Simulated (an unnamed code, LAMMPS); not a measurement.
## Hybrid functionals on Al2O3 with crystalline order left by the classical run (155 atoms)

Aim: see how levels and forces of Al2O3 with crystalline order left by the classical run (155 atoms) change from semilocal to hybrid functionals, and at what cost.

Calculated with the unnamed code; Kohn-Sham DFT, PBE, PAW (set soft_2), plane waves.

**Experiments to compare with.** The mean number of oxygen atoms around aluminium in anodized alumina glass was determined from the peak areas of a solid-state aluminium NMR spectrum (“Structure of alumina glass”, 2022, PMC8752723): number of O about Al 4.73.

**1. Set-up**

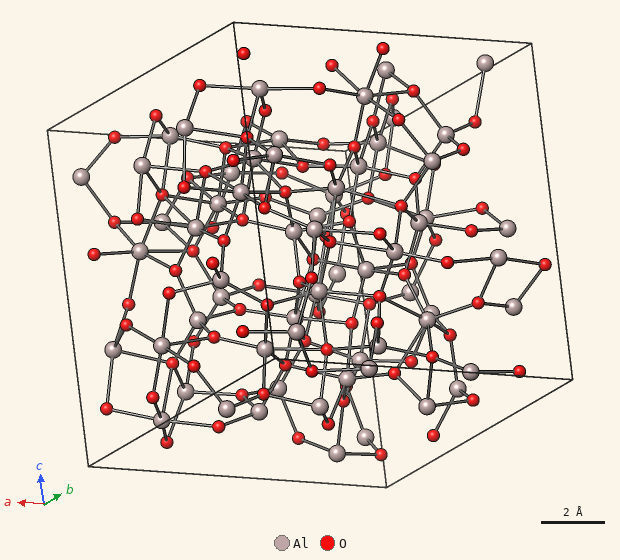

The starting structure, seen from a free direction (aluminium light grey, oxygen red). Bonds to atoms that aren't drawn are left out. Some periodic images of atoms are drawn too.

The cell holds 155 atoms: 62 Al and 93 O. Cell: a = 11.340 Å, b = 11.340 Å, c = 11.340 Å, α = 90.0°, β = 90.0°, γ = 90.0°. 155 atoms (62 Al, 93 O) placed at random at 3.6 g/cm³, melted at 5000 K for 10 ps at fixed volume with the Morse and Coulomb pair potential with partial charges (Pedone, Malavasi, Menziani, Cormack and Segre, J. Phys. Chem. B 110, 11780 (2006)). Quenched from 5000 K to 300 K at 20 K/ps and fixed volume, held 5 ps, then minimised at fixed cell.

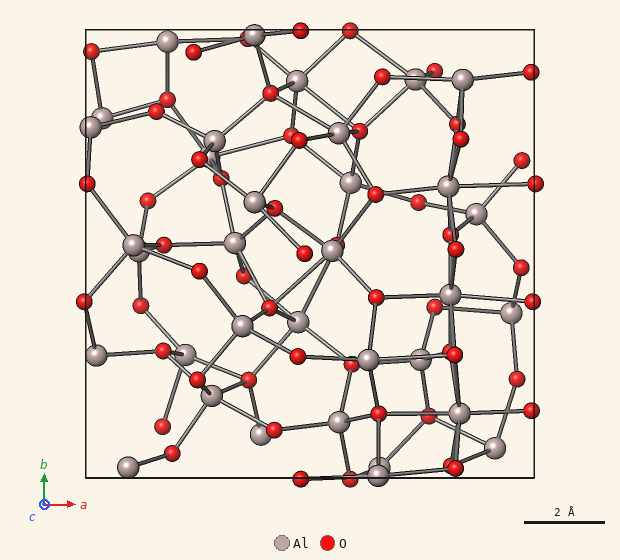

A slice 6 Å thick through the middle of the cell.

Limits known from the start: The quench rate of 20 K/ps is many orders above laboratory rates, so the cell is likely richer in defects and strain than a real sample. The network of bonds at the start is that of the classical potential that made the cell, and needn't be the one that DFT or experiment would give. Sampling is at Γ alone, for a cell whose shortest periodic width is 11 Å.

**2. The classical run that made the cell**

A classical potential makes the cell.

This step: classical MD, Morse and Coulomb pair potential with partial charges (Pedone, Malavasi, Menziani, Cormack and Segre, J. Phys. Chem. B 110, 11780 (2006)) (LAMMPS 22 Jul 2025 - Update 4).

The input, in.lmp:

```
# melt-quench of Al62O93
units metal
atom_style charge
boundary p p p
region box block 0 11.3402 0 11.3402 0 11.3402
create_box 2 box
mass 1 26.9815   # Al
mass 2 15.9990   # O
create_atoms 1 random 62 207889 NULL overlap 1.5 maxtry 2000
create_atoms 2 random 93 207896 NULL overlap 1.5 maxtry 2000
pair_style hybrid/overlay pedone 5.5 coul/long 8.0
pair_coeff * * coul/long
pair_coeff 1 2 pedone 0.361581 1.900442 2.164818 0.9   # Al-O
pair_coeff 2 2 pedone 0.042395 1.379316 3.618701 22   # O-O
set type 1 charge 1.8
set type 2 charge -1.2
kspace_style pppm 1.0e-4
neigh_modify delay 0 every 1 check yes
thermo_style custom step time temp pe press density
thermo_modify norm yes
timestep 0.002
thermo 100
min_style cg
minimize 1e-4 1e-4 200 2000
reset_timestep 0
velocity all create 5000 207890 mom yes dist gaussian
fix lim all nve/limit 0.05
fix lan all langevin 5000 5000 0.2 207891 zero yes
thermo 500
run 1000 post no
unfix lim
unfix lan
thermo 833
fix md all nvt temp 5000 5000 0.2
run 5000 post no
unfix md
thermo 11750
fix md all nvt temp 5000 300 0.2
run 117500 post no
unfix md
thermo 1250
fix md all nvt temp 300 300 0.2
run 2500 post no
unfix md
thermo 100
min_style cg
minimize 0 1e-3 2000 20000
write_dump all custom glass.dump id type xs ys zs modify sort id
```

Run with:

```console
> lmp -in in.lmp -log none -nocite
```

Numbers of over 12 decimals in the logs are rounded to 6 here.

Output:

```text
LAMMPS (22 Jul 2025 - Update 4)
Created orthogonal box = (0 0 0) to (11.3402 11.3402 11.3402)
Created 62 atoms
Created 93 atoms
PPPM initialization ...
  G vector (1/distance) = 0.37865956
  grid = 12 12 12
  estimated relative force accuracy = 7.2540832e-05
   Step          Time           Temp          PotEng         Press         Density
         0   0              0             -2.0210866      1161726.6      3.5989718
        80   0.16           0             -13.537013      27616.505      3.5989718
Minimization stats:
  Stopping criterion = energy tolerance
[... 36 lines left out ...]
    125000   250            331.92633     -13.651886     -60335.078      3.5989718
    126000   252            278.33855     -13.653366     -60204.887      3.5989718
   Step          Time           Temp          PotEng         Press         Density
    126000   252            278.33855     -13.653366     -60204.887      3.5989718
    126014   252.028        278.33855     -13.692569     -74221.199      3.5989718
Minimization stats:
  Stopping criterion = linesearch alpha is zero
  Energy initial, next-to-last, final =
     -13.6533663952956  -13.6925687630982  -13.6925687630982
  Force two-norm initial, final = 15.011514 0.59341871
  Iterations, force evaluations = 14 61
```

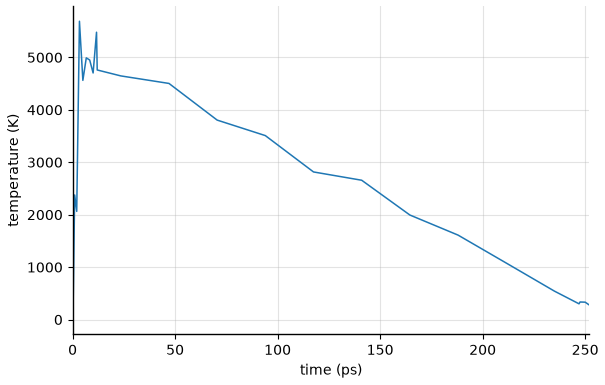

Temperature, plotted against time.

**3. Plane-wave single point**

This run is the reference for what follows, at a cutoff of 420 eV.

The input, input.yaml:

```yaml
crystal:
  lattice:
    - [11.3402, 0.0, 0.0]
    - [0.0, 11.3402, 0.0]
    - [0.0, 0.0, 11.3402]
  atoms:
    - { symbol: Al, position: [0.2753, 0.71622, 0.25129] }
    - { symbol: Al, position: [0.59084, 0.65857, 0.3361] }
    - { symbol: Al, position: [0.83381, 0.1439, 0.60397] }
    - { symbol: Al, position: [0.01082, 0.78214, 0.51867] }
    - { symbol: Al, position: [0.54992, 0.50673, 0.56435] }
    - { symbol: Al, position: [0.39747, 0.45847, 0.15159] }
    - { symbol: Al, position: [0.77221, 0.27565, 0.90916] }
    - { symbol: Al, position: [0.1022, 0.07657, 0.11857] }
    - { symbol: Al, position: [0.47082, 0.11201, 0.87087] }
    - { symbol: Al, position: [0.95528, 0.38836, 0.77289] }
    - { symbol: Al, position: [0.98461, 0.66903, 0.79339] }
    - { symbol: Al, position: [0.80855, 0.65011, 0.61917] }
    - { symbol: Al, position: [0.59123, 0.59283, 0.01342] }
    - { symbol: Al, position: [0.33264, 0.524, 0.45879] }
    - { symbol: Al, position: [0.6608, 0.51443, 0.772] }
    - { symbol: Al, position: [0.18224, 0.97316, 0.36015] }
    - { symbol: Al, position: [0.9126, 0.06641, 0.33135] }
    - { symbol: Al, position: [0.81311, 0.40842, 0.59043] }
    - { symbol: Al, position: [0.48827, 0.76997, 0.14424] }
    - { symbol: Al, position: [0.47339, 0.37765, 0.88517] }
    - { symbol: Al, position: [0.65217, 0.0049, 0.74624] }
    - { symbol: Al, position: [0.93054, 0.03861, 0.85306] }
    - { symbol: Al, position: [0.17686, 0.17769, 0.80152] }
    - { symbol: Al, position: [0.56442, 0.76894, 0.60977] }
    - { symbol: Al, position: [0.57049, 0.25376, 0.10864] }
    - { symbol: Al, position: [0.8406, 0.88787, 0.65224] }
    - { symbol: Al, position: [0.09447, 0.0234, 0.62185] }
    - { symbol: Al, position: [0.20294, 0.46906, 0.8623] }
    - { symbol: Al, position: [0.74676, 0.26371, 0.36612] }
    - { symbol: Al, position: [0.2964, 0.69272, 0.00056] }
    - { symbol: Al, position: [0.28088, 0.18311, 0.49873] }
    - { symbol: Al, position: [0.28734, 0.75157, 0.52817] }
    [... 117 atom lines left out ...]
    - { symbol: O, position: [0.53892, 0.13115, 0.19949] }
    - { symbol: O, position: [0.32764, 0.59573, 0.12805] }
    - { symbol: O, position: [0.12278, 0.38428, 0.24378] }
    - { symbol: O, position: [0.32914, 0.07668, 0.10144] }
    - { symbol: O, position: [0.99409, 0.15009, 0.5831] }
    - { symbol: O, position: [0.67373, 0.62195, 0.87958] }
kpoints:
  mp_grid: { grid: [1, 1, 1] }
hamiltonian:
  xc: pbe
scf:
  occupations: { method: fermi_dirac, width: 0.025 }
output:
  forces: true
  stress: true
  populations: true
  dos:
    method: { smearing: { sigma: 0.08 } }
    de: 0.1
    projected: { site_lists: { Al: [Al], O: [O] } }
  eigenvalues: true
  write_density: true
  write_potential: true
  volumetric_format: npy
```

Run with:

```console
> dft run input.yaml --threads 4 --pin off --max-ram 8192MiB --backend cpu --events-out ev --progress --plain --runs-dir out
```

Output:

```text
Engine: dft, x86_64-unknown-linux-gnu
Pseudopotentials: kind: paw
Pseudopotential: Al, paw, valence charge 3, recommended cutoff 420 eV (normal), Al.paw
Pseudopotential: O, paw, valence charge 6, recommended cutoff 420 eV (normal), O.paw
[... 5 lines on functional and potentials left out ...]
Crystal: 155 atoms, lattice volume = 1458.351 Å³
Basis set: ecut = 420 eV, 28425 PW (Γ), exchange–correlation on 160×160×160 points (8 copies of the dense FFT grid, shifted against one another)
Bands: 527, of which v1, the nominal top of the filled ones, is band 372 counted from 1 (371 counted from 0)
Symmetry: 1 space group operations
Space group: P1 (ITA 1), of the structure as read, at distance tolerance 1.1e-4 Å
k-points: 1
[... 5 lines on functional and potentials left out ...]
Initial density: superposition of atomic densities (neutral atoms: chi_scale 0, normalization atom), corrected by the library's trained network
Initial wavefunctions: pseudopotential atomic-orbital guess
Functional: x = pbe(κ = 0.804, μ = 0.219515), c = pbe(β = 0.066725)
SCF iter   1: F=—  HF=-86308.397892 eV  |F-HF|=—  |Δ(HF+E_count)|=         —  Δρ=2.45e-3  dr2=1.60e-1  ethr=1.77e-3  ⟨swp⟩=6.0  Hψ=2333  notcnv=0  defer=86
preconditioner: auto → Resta (q_TF=auto, 2.439 Å⁻¹)  ε∞=3.6  [insulator: Δε(μ)=4.196 eV  Ē_g=16.414 eV  σ=0.025 eV  W_gap=1.00  n_scr=364 (ndim 8)  ℏωp=26.5 eV  f_vac=0.002  D(μ)=0.00/eV (n_scr^D=0)  ε∞_Penn≈3.6]
SCF iter   2: F=—  HF=-86308.385244 eV  |F-HF|=—  |Δ(HF+E_count)|=   1.26e-2  Δρ=1.25e-3  dr2=6.36e-2  ethr=2.16e-5  ⟨swp⟩=2.0  Hψ=985  notcnv=0  defer=148
SCF iter   3: F=—  HF=-86308.377156 eV  |F-HF|=—  |Δ(HF+E_count)|=   8.09e-3  Δρ=4.33e-4  dr2=6.23e-3  ethr=8.55e-6  ⟨swp⟩=3.0  Hψ=598  notcnv=0  defer=148
SCF iter   4: F=—  HF=-86308.375256 eV  |F-HF|=—  |Δ(HF+E_count)|=   1.90e-3  Δρ=1.61e-4  dr2=6.08e-4  ethr=8.37e-7  ⟨swp⟩=2.0  Hψ=659  notcnv=0  defer=148
SCF iter   5: F=—  HF=-86308.375115 eV  |F-HF|=—  |Δ(HF+E_count)|=   1.41e-4  Δρ=4.15e-5  dr2=2.84e-5  ethr=8.17e-8  ⟨swp⟩=2.0  Hψ=576  notcnv=0  defer=148
SCF iter   6: F=—  HF=-86308.374089 eV  |F-HF|=—  |Δ(HF+E_count)|=   1.03e-3  Δρ=1.50e-5  dr2=2.72e-6  ethr=3.81e-9  ⟨swp⟩=2.0  Hψ=899  notcnv=0  defer=148
SCF iter   7: F=—  HF=-86308.374089 eV  |F-HF|=—  |Δ(HF+E_count)|=   1.69e-9  Δρ=4.37e-6  dr2=2.40e-7  ethr=3.66e-10  ⟨swp⟩=2.0  Hψ=698  notcnv=0  defer=148
SCF iter   8: F=-86308.374089 eV  HF=-86308.374089 eV  |F-HF|=7.90e-9  |Δ(HF+E_count)|=   4.30e-8  Δρ=1.26e-6  dr2=1.84e-8  ethr=1.34e-11  ⟨swp⟩=22.0  Hψ=4788  notcnv=0
SCF 1 converged in 8 iterations: F = -86308.374089 eV  dr2 = 1.84e-8
  greatest PAW one-centre occupation: 0.866 electrons in one spin orbital (limit 2), on the O atom at site 78 (counted from 0), in its partial waves of l = 0
SCF converged after 8 iterations
Free energy (F): -86308.374089 eV
Harris-Foulkes:  -86308.374089 eV  (|F-HF|=7.90e-9)
Internal energy: -86308.374089 eV  (E = F + TS)
E sigma→0 (E₀):  -86308.374089 eV
Fermi energy:    9.342918 eV
--- Per-component energies (eV) ---
  E_band       = 169.950465
  E_kinetic    = 18257.695520
  E_local      = -33716.879525  (includes V_loc(G=0)·N_el)
  E_nonlocal   = 5049.701681
  E_hartree    = 12478.961349
  E_xc         = -9476.535082
  E_vxc        = -10755.141955  (∫ρ·V_xc dr)
  E_paw        = -43743.897547  (= ΣΔE_a)
  E_vpaw       = -3623.579777  (= ΣTr[D̂ρ^β])
  E_aug_tail   = 0.235086  (compensation charges beyond the density's cutoff)
  E_ewald      = -35157.655573
  E_smearing   = -0.000000  (= −TS)
  E_closure    = 0.000000  (closes the sum)
  Σ components = -86308.374089   (vs F -86308.374089, Δ=0.00e0)
--- Forces (eV/Å), atoms counted from 1 ---
  atom   1  Al     0.22116071    -0.39924625    -0.41178019
  atom   2  Al    -0.19021226    -0.09760261    -0.06355192
  atom   3  Al    -0.24831977     0.06527569    -0.29289569
  atom   4  Al    -0.10301242     0.09676396     0.21490143
  atom   5  Al    -0.35484247     0.01494259     0.34357342
  atom   6  Al     0.30198023    -0.43862710    -0.02967214
  atom   7  Al    -0.11584918    -0.17352749    -0.80967304
  atom   8  Al     0.17819198     0.04379047    -0.04542064
  atom   9  Al     0.36817740     0.09321323    -0.70439122
  atom  10  Al    -0.24164441     0.19328855    -0.48557106
  atom  11  Al    -0.40822696    -0.17250450    -0.81983176
  atom  12  Al     0.40183021    -0.26522190     0.47433027
  atom  13  Al     0.10150603     0.33586278    -0.04643084
  atom  14  Al     0.60293278    -0.28460306     0.33926319
[...]
atom 154  O      0.12046108    -0.48353913     0.39268387
  atom 155  O      0.11719211     0.66402191     0.58041485
  max |Σ_I F_I| component: 1.06e-4 eV/Å
--- Stress (GPa, compression-positive) ---
        4.260831      -2.660017       1.123656
       -2.660008       2.425550       2.296116
        1.123655       2.296103       9.977296
  P = ⅓ Tr σ = 5.5546 GPa (55.546 kbar)
--- Band table (eV) ---
  k-point 0: bands = ["-12.5185", "-12.1943", "-12.0708", "-12.0115", [... 511 levels ...], "18.8889", "18.8961", "18.9238", "18.9582", "18.9999", "19.0446", "19.0522", "19.0804", "19.1229", "19.1437", "19.1771", "19.2145"]
--- Löwdin populations: 155 sites ---
  site symbol       q [e]
     0     Al      1.6665
     1     Al      1.6550
     2     Al      1.7328
[...]
154      O      6.8379
  spilling = 0.008123 (of n_electrons = 744.000000)
```

Wall time 20 s (4 threads of Intel Xeon Platinum 8375C at 2.90GHz (Ice Lake), shared host); peak memory 2.4 GiB; 75 s of CPU time.

The run gave:

- free energy: -86308.3741 eV
- free energy per atom: -556.8282 eV/atom
- SCF cycles: 8
- pressure: 5.555 GPa
- r.m.s. force component: 0.4363 eV/Å
- longest force: 1.544 eV/Å
- Fermi energy: 9.343 eV
- gap (highest filled to lowest empty level): 4.098 eV
- spilling of the projection: 0.008123

The r.m.s. force component of 0.44 eV/Å and the pressure of 5.6 GPa set the scale for the differences below.

[end of part 1 of 4]

[Logs are printed without paths, hosts, clocks, repeated set-up lines and the standing remarks that a program may print on its own settings, such as how far it seeks lower states.]

[Hosts, paths, dates, database ids (printed as entryN), source tags and the programs' standing remarks are cut or masked in the printed files.]
